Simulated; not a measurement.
## Mg6ClO6: geometry relaxation (part 2 of 2)

The same run, continued: Mg6ClO6 (slab, 26 atoms in the cell); DFT PBE, scalar-relativistic, plane waves, PAW, PAW set soft_1, no spin polarisation; cutoff 420 eV, 3×3×1 k-mesh, Fermi–Dirac smearing of 0.02 eV. The structure derives from an entry of the Crystallography Open Database. The input holds or restrains some coordinates. It belongs to a series of runs on one base structure; here: end point B relaxed.

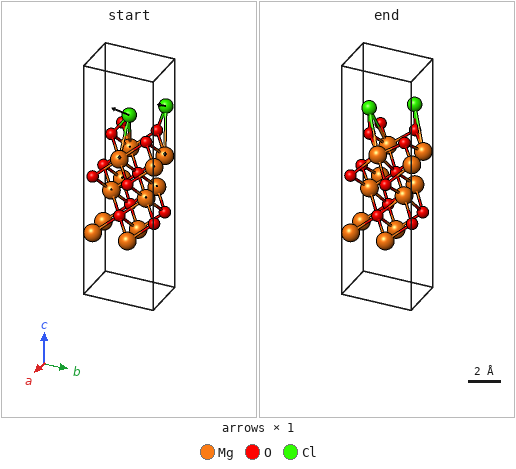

*Before (left) and after (right) the restrained relaxation, at one scale (ball-and-stick view of the cell of the calculation, with the vacuum cut short (origin shifted), seen slightly off an axis). The black arrows give the displacements, at true length.*

The energy falls by 104 meV per atom in 8 geometry steps. Largest force component left free by the constraints: 2.6 eV/Å at the start, 0.017 eV/Å at the end. The atom that moves furthest is Cl25 (1.24 Å). By element the largest moves are Cl 1.24 Å, Mg 0.31 Å, O 0.08 Å. The cell stays as it was. Among the contacts that change: Mg19–Cl25 2.919 → 3.218 Å, Mg23–Cl25 2.919 → 3.189 Å, Mg19–O24 2.104 → 1.905 Å, O10–Mg17 2.104 → 2.303 Å. Among the angles that change: Mg21–O20–Cl25 167.1° → 120.4°, Mg19–O22–Cl26 144.8° → 120.3°, Mg23–O20–Cl25 99.1° → 120.7°. (Atoms are counted from 1 in the order of the input.)

```
Free energy (F): -32071.518388 eV
Harris-Foulkes:  -32071.518388 eV  (|F-HF|=3.53e-8)
Internal energy: -32071.496533 eV  (E = F + TS)
E sigma→0 (E₀):  -32071.507461 eV
Entropy (-TS):   -0.021855 eV (-0.841 meV/atom)
Fermi energy:    1.748125 eV
--- Per-component energies (eV) ---
  E_band       = -5129.681773
  E_kinetic    = 3206.782397
  E_local      = -133845.464701  (includes V_loc(G=0)·N_el)
  E_nonlocal   = 3029.601554
  E_hartree    = 62638.173867
  E_xc         = -1408.711880
  E_vxc        = -1761.480647  (∫ρ·V_xc dr)
  E_paw        = -6877.157058  (= ΣΔE_a)
  E_vpaw       = -1035.427713  (= ΣTr[D̂ρ^β])
  E_aug_tail   = 0.007745  (compensation charges beyond the density's cutoff)
  E_ewald      = 41185.271545
  E_smearing   = -0.021855  (= −TS)
[...]
  E_closure    = -0.000000  (closes the sum)
  Σ components = -32071.518388   (vs F -32071.518388, Δ=0.00e0)
--- Forces (eV/Å), atoms counted from 1 ---
  atom   1  Mg     0.00640392     0.00385518     1.02851146
  atom   2  O      0.03226136     0.01961471    -1.11260578
  atom   3  Mg    -0.00744938    -0.00404896     0.96316450
  atom   4  O     -0.03032952    -0.01645561    -0.87296161
  atom   5  Mg    -0.00732271    -0.00429786     0.96318221
  atom   6  O     -0.03055997    -0.01667718    -0.87356352
  atom   7  Mg     0.00650223     0.00394441     1.02838652
  atom   8  O      0.03194538     0.02021939    -1.11249367
  atom   9  Mg     0.00375299     0.00131428    -0.00310307
  atom  10  O      0.00271726     0.00323352     0.00495062
  atom  11  Mg    -0.00289673    -0.00269721    -0.00456999
  atom  12  O      0.00009883    -0.00027710     0.00232153
  atom  13  Mg    -0.00289735    -0.00282474    -0.00466385
  atom  14  O      0.00141622    -0.00006019     0.00119085
  atom  15  Mg     0.00396342     0.00141083    -0.00162607
  atom  16  O      0.00265070     0.00321368     0.00533582
  atom  17  Mg    -0.01700683    -0.01037544    -0.00400962
  atom  18  O      0.00132454     0.00017505     0.00815174
  atom  19  Mg     0.00483826     0.00420603    -0.00228192
  atom  20  O      0.00642813     0.00374274     0.00275503
  atom  21  Mg     0.00555968     0.00231114    -0.00230997
  atom  22  O      0.00548653     0.00264939     0.00278471
  atom  23  Mg    -0.01442880    -0.00907775    -0.00287542
  atom  24  O      0.00044337     0.00101413     0.00816972
  atom  25  Cl    -0.00223412    -0.00233857    -0.01194579
  atom  26  Cl    -0.00068332    -0.00179151    -0.00986585
  max |Σ_I F_I| component: 2.86e-5 eV/Å
--- Relaxed structure (9 steps of the walk, 9 accepted, 0 SCFs on fresh bases) ---
  F+E_penalty+E_count = -32071.51838802 eV   max|allowed force component| = 1.701e-2 eV/Å
  atoms:
    - { symbol: Mg, position: [0.0, 0.0, 0.05532894000000001] }
    - { symbol: O, position: [0.3333333300000001, 0.8333334, 0.12253949] }
    - { symbol: Mg, position: [9.999999994736442e-9, 0.50000004, 0.05532894000000001] }
    - { symbol: O, position: [0.3333333200000001, 0.33333336, 0.12253949] }
    - { symbol: Mg, position: [0.49999997000000007, 0.0, 0.05532894000000001] }
    - { symbol: O, position: [0.8333333000000004, 0.8333334, 0.12253949] }
    - { symbol: Mg, position: [0.4999999800000001, 0.50000004, 0.05532894000000001] }
    - { symbol: O, position: [0.8333332900000002, 0.33333336, 0.12253949] }
    - { symbol: Mg, position: [0.6674935685531522, 0.6676599798446489, 0.1979568179407795] }
    - { symbol: O, position: [0.99698580839475, 0.4971289987227362, 0.25980554038486475] }
    - { symbol: Mg, position: [0.6654383519870528, 0.1656833808402525, 0.1995910477843824] }
    - { symbol: O, position: [1.00250449951435, 0.00276189751891989, 0.25668886420883796] }
    - { symbol: Mg, position: [0.16543834474031077, 0.6656829746707513, 0.19959146588554358] }
    - { symbol: O, position: [0.5024895736873125, 0.5027576369811159, 0.2567067553033029] }
    - { symbol: Mg, position: [0.16750005433897824, 0.1676674103825575, 0.1979511768633475] }
    - { symbol: O, position: [0.4970037384446353, -0.002887098274744959, 0.25980272842292085] }
    - { symbol: Mg, position: [0.3413867569446949, 0.3418080057645937, 0.3407991183429141] }
    - { symbol: O, position: [0.6729738289235951, 0.1733004628542029, 0.38887951636016493] }
    - { symbol: Mg, position: [0.32934255544550944, 0.8296916936661063, 0.3326929875755528] }
    - { symbol: O, position: [0.6680713110359808, 0.6684802894892016, 0.39282107633852625] }
    - { symbol: Mg, position: [0.8293375747905807, 0.3296917656254192, 0.33269326631359375] }
    - { symbol: O, position: [0.16807170505906252, 0.16850742872087457, 0.3928002246117509] }
    - { symbol: Mg, position: [0.8413424802193052, 0.8417559763897307, 0.34075737330860945] }
    - { symbol: O, position: [0.17289865307892816, 0.6733879607923527, 0.3888804512134369] }
    - { symbol: Cl, position: [0.6599155180313624, 0.6606120694360762, 0.48374208441431416] }
    - { symbol: Cl, position: [0.15954929231786885, 1.1602607814942996, 0.4837080128622328] }
```

**Trajectory as extended XYZ (Å, eV, eV/Å), 4 of the 9 frames kept, from step=1 to step=9**
```
26
Lattice="5.9510 0.0000 0.0000 2.9755 5.1537 0.0000 0.0000 0.0000 18.0737" Properties=species:S:1:pos:R:3:forces:R:3 step=1 energy=-32068.80914
Mg    0.0000    0.0000    1.0000    0.0044   0.0035  -0.3135
O     4.4633    4.2948    2.2147    0.0048   0.0036  -0.4388
Mg    1.4878    2.5769    1.0000   -0.0042  -0.0046  -0.3192
O     2.9755    1.7179    2.2147   -0.0053  -0.0092  -0.3874
Mg    2.9755    0.0000    1.0000   -0.0040  -0.0004  -0.3223
O     7.4388    4.2948    2.2147   -0.0090   0.0059  -0.3821
Mg    4.4633    2.5769    1.0000    0.0039   0.0010  -0.3135
O     5.9510    1.7179    2.2147    0.0047   0.0026  -0.4684
Mg    5.9510    3.4358    3.4295   -0.0373  -0.0459   0.8641
O     7.4388    2.5769    4.6442   -0.3411  -0.1500  -0.8692
Mg    4.4633    0.8590    3.4295    0.0508   0.0399   0.9650
O     5.9510    0.0000    4.6442    0.2616   0.2429  -0.9908
Mg    2.9755    3.4358    3.4295    0.0337   0.0158   1.0085
O     4.4633    2.5769    4.6442    0.3406   0.0373  -0.9952
Mg    1.4878    0.8590    3.4295   -0.0511  -0.0056   0.8489
O     2.9755    0.0000    4.6442   -0.3173  -0.0507  -0.7603
Mg    2.9755    1.7179    5.8590    0.5240   0.6563   2.1351
O     4.4633    0.8590    7.0737    0.0077   0.1473  -1.4671
Mg    4.4633    4.2948    5.8590   -0.9886  -0.6521   1.8765
O     5.9510    3.4358    7.0737    0.1815   0.8969  -0.1260
Mg    5.9510    1.7179    5.8590   -0.4947  -0.4012   1.8319
O     1.4878    0.8590    7.0737   -0.8931   1.5886  -0.4123
Mg    7.4388    4.2948    5.8590    0.8904   0.1357   1.8730
O     2.9755    3.4358    7.0737    0.1901   0.1081  -1.7924
Cl    5.9510    4.5811    8.3537    1.1568  -2.6114  -0.0577
Cl    4.4633    6.5853    8.6837   -0.5093   0.0451  -0.9871
26
Lattice="5.9510 0.0000 0.0000 2.9755 5.1537 0.0000 0.0000 0.0000 18.0737" Properties=species:S:1:pos:R:3:forces:R:3 step=4 energy=-32071.14251
Mg    0.0000    0.0000    1.0000    0.0021   0.0080   0.9663
O     4.4633    4.2948    2.2147    0.0051   0.0169  -1.2512
Mg    1.4878    2.5769    1.0000   -0.0128   0.0018   0.9392
O     2.9755    1.7179    2.2147    0.0000   0.0252  -1.0960
Mg    2.9755    0.0000    1.0000   -0.0042  -0.0049   0.9212
O     7.4388    4.2948    2.2147   -0.0153   0.0305  -1.0773
Mg    4.4633    2.5769    1.0000    0.0120   0.0039   0.9577
O     5.9510    1.7179    2.2147   -0.0036   0.0264  -1.2898
Mg    5.9488    3.4517    3.5627    0.0075   0.0171  -0.0350
O     7.4132    2.5819    4.6359    0.0040   0.0094   0.0795
Mg    4.4535    0.8675    3.5709    0.0284   0.0326   0.0371
O     5.9694    0.0304    4.6113   -0.0062  -0.0341   0.0546
Mg    2.9750    3.4397    3.5745    0.0189   0.0478   0.0620
O     4.4860    2.5990    4.6152   -0.0043   0.0277   0.0598
Mg    1.4928    0.8705    3.5589   -0.0621   0.0522  -0.0492
O     2.9461    0.0147    4.6439   -0.0229  -0.0339   0.0377
Mg    3.0006    1.7708    6.0573    0.1503   0.1139   0.0769
O     4.4621    0.8803    6.9359    0.0764   0.0948   0.0138
Mg    4.4297    4.3251    6.0491   -0.1547  -0.0686  -0.0668
O     5.9818    3.5049    7.0006   -0.0208   0.4604   0.8219
Mg    5.8942    1.7197    6.0028   -0.0451   0.1812   0.0391
O     1.4704    0.9505    7.0520   -0.0892   0.0711   0.1377
Mg    7.4993    4.3369    6.0122    0.0274   0.0724  -0.0043
O     2.9849    3.4737    6.9473    0.1891   0.0663   0.0387
Cl    6.1312    4.0869    8.5871   -0.1156  -0.8495  -0.3645
Cl    4.3436    6.4747    8.6730    0.0356  -0.3684  -0.0106
26
Lattice="5.9510 0.0000 0.0000 2.9755 5.1537 0.0000 0.0000 0.0000 18.0737" Properties=species:S:1:pos:R:3:forces:R:3 step=6 energy=-32071.44626
Mg    0.0000    0.0000    1.0000    0.0060   0.0082   1.0301
O     4.4633    4.2948    2.2147    0.0188   0.0278  -1.1599
Mg    1.4878    2.5769    1.0000   -0.0105  -0.0022   0.9774
O     2.9755    1.7179    2.2147   -0.0160   0.0114  -0.9507
Mg    2.9755    0.0000    1.0000   -0.0079  -0.0033   0.9723
O     7.4388    4.2948    2.2147   -0.0253   0.0127  -0.9531
Mg    4.4633    2.5769    1.0000    0.0092   0.0051   1.0220
O     5.9510    1.7179    2.2147    0.0133   0.0340  -1.1739
Mg    5.9539    3.4503    3.5758   -0.0031  -0.0013  -0.0211
O     7.4128    2.5777    4.6748   -0.0059  -0.0053   0.0641
Mg    4.4514    0.8662    3.5975    0.0297   0.0161   0.0021
O     5.9707    0.0274    4.6333   -0.0046  -0.0148   0.0299
Mg    2.9681    3.4406    3.5976    0.0278   0.0197   0.0283
O     4.4859    2.6019    4.6369   -0.0056   0.0050   0.0364
Mg    1.4940    0.8736    3.5777   -0.0327   0.0067  -0.0425
O     2.9481    0.0026    4.6779   -0.0153  -0.0090   0.0472
Mg    3.0279    1.7736    6.1300    0.0677   0.0467  -0.0049
O     4.4893    0.8881    7.0068    0.0609   0.0372  -0.0014
Mg    4.4285    4.3056    6.0413   -0.0888  -0.0818  -0.1124
O     5.9680    3.4718    7.0637    0.0196   0.1906   0.3969
Mg    5.9017    1.7135    6.0255   -0.0707   0.0286  -0.0430
O     1.4831    0.9066    7.0826    0.0132   0.0756   0.1655
Mg    7.5028    4.3450    6.0970    0.0173   0.0313  -0.0184
O     3.0083    3.4813    7.0052    0.0562   0.0311   0.0393
Cl    6.0407    3.7178    8.7077   -0.0650  -0.3106  -0.2345
Cl    4.3738    6.1854    8.7308    0.0113  -0.1606  -0.0951
26
Lattice="5.9510 0.0000 0.0000 2.9755 5.1537 0.0000 0.0000 0.0000 18.0737" Properties=species:S:1:pos:R:3:forces:R:3 step=9 energy=-32071.51839
Mg    0.0000    0.0000    1.0000    0.0064   0.0039   1.0285
O     4.4633    4.2948    2.2147    0.0323   0.0196  -1.1126
Mg    1.4878    2.5769    1.0000   -0.0074  -0.0040   0.9632
O     2.9755    1.7179    2.2147   -0.0303  -0.0165  -0.8730
Mg    2.9755    0.0000    1.0000   -0.0073  -0.0043   0.9632
O     7.4388    4.2948    2.2147   -0.0306  -0.0167  -0.8736
Mg    4.4633    2.5769    1.0000    0.0065   0.0039   1.0284
O     5.9510    1.7179    2.2147    0.0319   0.0202  -1.1125
Mg    5.9589    3.4409    3.5778    0.0038   0.0013  -0.0031
O     7.4123    2.5621    4.6957    0.0027   0.0032   0.0050
Mg    4.4530    0.8539    3.6074   -0.0029  -0.0027  -0.0046
O     5.9741    0.0142    4.6393    0.0001  -0.0003   0.0023
Mg    2.9653    3.4307    3.6074   -0.0029  -0.0028  -0.0047
O     4.4863    2.5911    4.6396    0.0014  -0.0001   0.0012
Mg    1.4957    0.8641    3.5777    0.0040   0.0014  -0.0016
O     2.9491   -0.0149    4.6956    0.0027   0.0032   0.0053
Mg    3.0486    1.7616    6.1595   -0.0170  -0.0104  -0.0040
O     4.5205    0.8931    7.0285    0.0013   0.0002   0.0082
Mg    4.4287    4.2760    6.0130    0.0048   0.0042  -0.0023
O     5.9648    3.4452    7.0997    0.0064   0.0037   0.0028
Mg    5.9164    1.6991    6.0130    0.0056   0.0023  -0.0023
O     1.5016    0.8684    7.0994    0.0055   0.0026   0.0028
Mg    7.5115    4.3382    6.1588   -0.0144  -0.0091  -0.0029
O     3.0326    3.4705    7.0285    0.0004   0.0010   0.0082
Cl    5.8928    3.4046    8.7430   -0.0022  -0.0023  -0.0119
Cl    4.4018    5.9797    8.7424   -0.0007  -0.0018  -0.0099
```

**Results in brief**

- outcome: converged under the restraints of the input
- electrons treated: 206
- free energy: −32071.5184 eV
- Fermi energy: 1.748 eV
- final volume: 554.32 Å³
- largest force (length of the vector) at the end, held atoms and coordinates included: 1.113 eV/Å
- wall time: 77 s (CPU time 4.9 min)
- peak memory: 1.6 GiB

Hardware: 4 threads of Intel Xeon Platinum 8259CL (Skylake/Cascade Lake). The host was shared with other jobs. The program was a development build.
